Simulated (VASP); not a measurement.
# Density of states of WC

Qusongite (WC) (space group P6̄m2, No. 187); a = 2.909 Å and c = 2.835 Å. Computed with r²SCAN in VASP (13 × 13 × 12 k-points). The cell was relaxed with r²SCAN. Zero is the Fermi level.

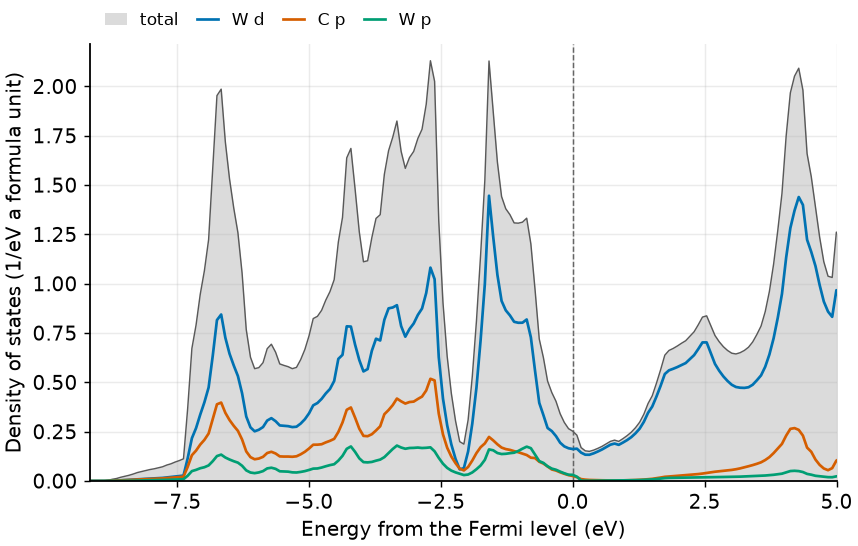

The density of states at the Fermi level is 0.25 per eV and formula unit; within 0.3 eV of it the states are mostly W d (about 65 %). That is little beside the 1.00 that the 2 eV below average. From about −8.6 eV up to zero the filled states follow one another without a break and hold 8 electrons a formula unit; taken together they are mainly W d (about 50 %). The run's other 2 electrons a formula unit lie deeper. Shares are parts of the total, and like the curves by orbital they count only what lies inside spheres round the atoms. No spin–orbit coupling is included, which for W changes the states noticeably. WC is reported in other crystal structures too.

Cost of the run (VASP, SCF and DOS, r2SCAN, WC, 2 atoms, k-mesh 13×13×12, cutoff 520 eV): 68 s of wall time on 2 MPI ranks of Intel Xeon Platinum 8259CL at 2.50GHz (Skylake/Cascade Lake), shared host.
